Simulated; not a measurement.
## Geometry relaxation of MoClO$_{2}$F

System: MoClO$_{2}$F.
Method: RKS PBE0-D4/def2-TZVP.

The geometry: PBE-D4/def2-SVP start. Figures and captions count atoms from 1; the log counts them from 0 in places.

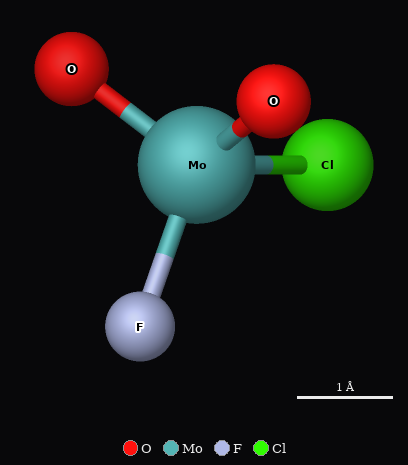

Fig. 1: The input geometry (ball-and-stick view, seen at a tilt). Sticks mark near contacts.

## Input file
```yaml
crystal:
  periodic: [false, false, false]
  atoms:
    - {symbol: O, position_ang: [-0.559036, -0.164775, 1.609711]}
    - {symbol: Mo, position_ang: [0.003373, -0.101805, 0.020993]}
    - {symbol: O, position_ang: [1.513008, -0.853595, 0.022087]}
    - {symbol: F, position_ang: [-1.154821, -1.020544, -1.094710]}
    - {symbol: Cl, position_ang: [0.247377, 2.067019, -0.599480]}
basis:
  gaussian: {orbitals: def2-TZVP}
hamiltonian: {xc: pbe0, dispersion: d4}
relax: {f_tol: 0.005, max_steps: 150}
```

Hardware: 4 threads of Arm Neoverse V1, 23 GiB of memory available, shared host.

Command:
```bash
dft run in.yaml --threads 4 --pin off --events-out ev --progress --plain --max-ram 10444MiB
```

## The program's output
```
Functional definition: PBE0
  name "PBE0"
  cite "Adamo & Barone, J. Chem. Phys. 110, 6158 (1999) doi:10.1063/1.478522"
  cite "Perdew, Burke & Ernzerhof, Phys. Rev. Lett. 77, 3865 (1996) doi:10.1103/PhysRevLett.77.3865"
  parent pbe
  parameter a = 0.25
  parameter kappa = 0.804
  parameter beta = 0.06672455060314922
  exchange = (1 - a)*pbe_x(kappa = kappa, mu = beta*pi^2/3) + a*exact_x
  correlation = pbe_c(beta = beta)
1104 factors; their error is unknown
mean field evaluation 1: about -21169.4928 eV, gradient 1.0e2 eV
mean field evaluation 2: about -20914.3157 eV, gradient 3.6e2 eV
mean field evaluation 4: about -21184.7505 eV, gradient 3.6e1 eV
mean field evaluation 8: about -21186.6338 eV, gradient 4.7e-1 eV
mean field evaluation 16: about -21186.7678 eV, gradient 1.6e-3 eV
mean field -21186.76782420 eV, -778.5993566322 hartree, gradient 6.5e-5 eV, S^2 0.000000; 0 other end points of the search recorded, 0 dependent functions left out
the calculation of the forces begins
reference -21186.76786051 eV, -778.5993579665 hartree; 28, 28 occupied and 142, 142 virtual orbitals, 1104 factors
relax step   1: F+E_penalty+E_count = -21186.89686039 eV  Δ(F+E_penalty+E_count) = +0.000e0 eV  max|allowed force component| = 1.407e0 eV/Å  Δτ_max = 0.0000 Å  (33 SCF iters, accepted)
these checks for a lower state are left out or cut short: starts, cluster_reference, orbital_swaps, neighbouring_geometries, increment
1104 factors; their error is unknown
mean field -21186.81367476 eV, -778.6010416093 hartree, gradient 2.5e-5 eV, S^2 0.000000; 0 other end points of the search recorded, 0 dependent functions left out
the calculation of the forces begins
reference -21186.81371080 eV, -778.6010429338 hartree; 28, 28 occupied and 142, 142 virtual orbitals, 1104 factors
relax step   2: F+E_penalty+E_count = -21186.94428946 eV  Δ(F+E_penalty+E_count) = -4.743e-2 eV  max|allowed force component| = 1.912e-1 eV/Å  Δτ_max = 0.0408 Å  (36 SCF iters, accepted)
these checks for a lower state are left out or cut short: starts, cluster_reference, orbital_swaps, neighbouring_geometries, increment
1104 factors; their error is unknown
mean field evaluation 32: about -21186.8151 eV, gradient 1.0e-3 eV
mean field -21186.81511400 eV, -778.6010945003 hartree, gradient 2.3e-5 eV, S^2 0.000000; 0 other end points of the search recorded, 0 dependent functions left out
the calculation of the forces begins
reference -21186.81515005 eV, -778.6010958252 hartree; 28, 28 occupied and 142, 142 virtual orbitals, 1104 factors
relax step   3: F+E_penalty+E_count = -21186.94555584 eV  Δ(F+E_penalty+E_count) = -1.266e-3 eV  max|allowed force component| = 4.333e-2 eV/Å  Δτ_max = 0.0103 Å  (38 SCF iters, accepted)
these checks for a lower state are left out or cut short: starts, cluster_reference, orbital_swaps, neighbouring_geometries, increment
1104 factors; their error is unknown
mean field -21186.81517293 eV, -778.6010966660 hartree, gradient 2.4e-5 eV, S^2 0.000000; 0 other end points of the search recorded, 0 dependent functions left out
the calculation of the forces begins
reference -21186.81520899 eV, -778.6010979911 hartree; 28, 28 occupied and 142, 142 virtual orbitals, 1104 factors
relax step   4: F+E_penalty+E_count = -21186.94560482 eV  Δ(F+E_penalty+E_count) = -4.898e-5 eV  max|allowed force component| = 3.299e-3 eV/Å  Δτ_max = 0.0017 Å  (39 SCF iters, accepted)
1104 factors; their error is unknown
mean field evaluation 64: about -21186.8152 eV, gradient 1.4e-3 eV
```

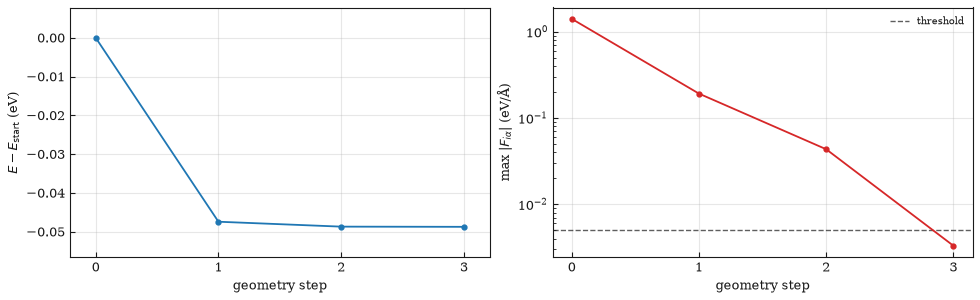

Fig. 2: Progress of the relaxation, step by step (the first geometry is step 0 here and step 1 in the log).

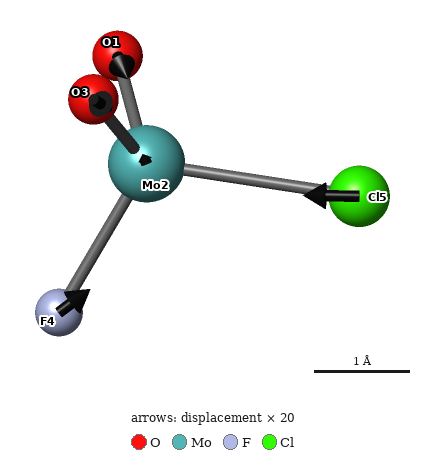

Fig. 3: The starting structure with the displacements as black arrows, magnified 20 times (ball-and-stick view, seen at a tilt). The two geometries are laid on each other by the best rigid fit. Over 3 geometry steps the energy falls by 0.049 eV. Largest force component: 1.4 eV/Å at the start, 0.0033 eV/Å at the end. The atom that moves furthest after the best rigid fit is Cl5 (0.030 Å). Largest moves by element: Cl 0.030 Å, F 0.021 Å, O 0.021 Å, Mo 0.006 Å. Among the contacts that change: Mo2–Cl5 2.269 → 2.242 Å, Mo2–O3 1.686 → 1.663 Å, Mo2–F4 1.852 → 1.836 Å. (Atoms are counted from 1 in the order of the input.)

```
mean field -21186.81517293 eV, -778.6010966660 hartree, gradient 2.4e-5 eV, S^2 0.000000; 1 other end points of the search recorded, 0 dependent functions left out
the calculation of the forces begins
reference -21186.81520899 eV, -778.6010979911 hartree; 28, 28 occupied and 142, 142 virtual orbitals, 1104 factors
Total energy: -21186.94564088 eV, -778.6058912748 hartree
Atom 0 at    -0.550499    -0.162399     1.591086 Å, force    -0.000245     0.000608    -0.001170 eV/Å
Atom 1 at     0.006268    -0.103759     0.025437 Å, force     0.002510     0.000017     0.003299 eV/Å
Atom 2 at     1.496361    -0.841528     0.023675 Å, force    -0.000746     0.000847    -0.000762 eV/Å
Atom 3 at    -1.144242    -1.004011    -1.086958 Å, force    -0.002131    -0.002321    -0.001743 eV/Å
Atom 4 at     0.242013     2.037996    -0.594639 Å, force     0.000612     0.000849     0.000376 eV/Å
Dipole moment:    -0.067819     0.160955    -0.158304 e Å
```

## Trajectory as extended XYZ (Å, eV, eV/Å), 4 frames, from step=1 to step=4
```
5
Properties=species:S:1:pos:R:3:forces:R:3 step=1 energy=-21186.89686
O    -0.5590   -0.1648    1.6097    0.4663   0.0857  -1.4066
Mo    0.0034   -0.1018    0.0210    0.5566  -0.5418   0.9592
O     1.5130   -0.8536    0.0221   -1.3163   0.6830  -0.0368
F    -1.1548   -1.0205   -1.0947    0.3581   0.3113   0.3378
Cl    0.2474    2.0670   -0.5995   -0.0647  -0.5382   0.1465
5
Properties=species:S:1:pos:R:3:forces:R:3 step=2 energy=-21186.94429
O    -0.5529   -0.1573    1.5917    0.0294  -0.0200  -0.0296
Mo    0.0059   -0.1037    0.0255    0.0023  -0.1647   0.0686
O     1.4991   -0.8376    0.0199   -0.0409   0.0019   0.0246
F    -1.1445   -1.0026   -1.0881   -0.0069  -0.0085  -0.0042
Cl    0.2423    2.0275   -0.5904    0.0161   0.1912  -0.0595
5
Properties=species:S:1:pos:R:3:forces:R:3 step=3 energy=-21186.94556
O    -0.5513   -0.1621    1.5916    0.0141   0.0008  -0.0207
Mo    0.0069   -0.1033    0.0260   -0.0040  -0.0433   0.0158
O     1.4970   -0.8421    0.0231   -0.0196   0.0132   0.0060
F    -1.1439   -1.0027   -1.0872    0.0035   0.0020   0.0041
Cl    0.2411    2.0366   -0.5949    0.0060   0.0273  -0.0052
5
Properties=species:S:1:pos:R:3:forces:R:3 step=4 energy=-21186.94561
O    -0.5505   -0.1624    1.5911   -0.0002   0.0006  -0.0012
Mo    0.0063   -0.1038    0.0254    0.0025   0.0000   0.0033
O     1.4964   -0.8415    0.0237   -0.0007   0.0008  -0.0008
F    -1.1442   -1.0040   -1.0870   -0.0021  -0.0023  -0.0017
Cl    0.2420    2.0380   -0.5946    0.0006   0.0008   0.0004
```

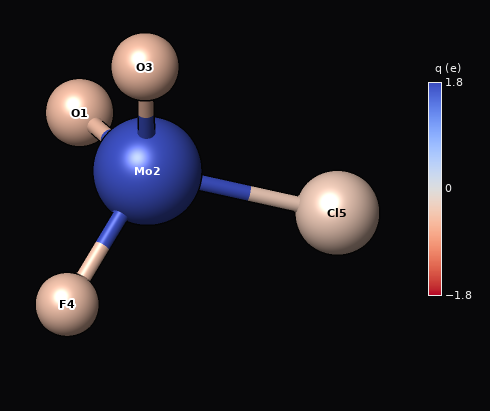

Fig. 4: Mulliken charges, as the colour of each atom (ball-and-stick view, seen at a tilt; atoms are numbered from 1 in the order of the input). By element: O −0.49, Mo +1.75, F −0.44 and Cl −0.32 e.

## Summary

- outcome: converged
- total energy: −21186.9456 eV
- mean-field energy: −21186.8152 eV
- dispersion energy: −0.1304 eV
- SCF solution under orbital rotations: stable
- largest force (length of the vector) at the end: 0.004 eV/Å
- dipole moment: 1.13 D
- wall time: 13 s (CPU time 48 s)
- peak memory: 0.4 GiB
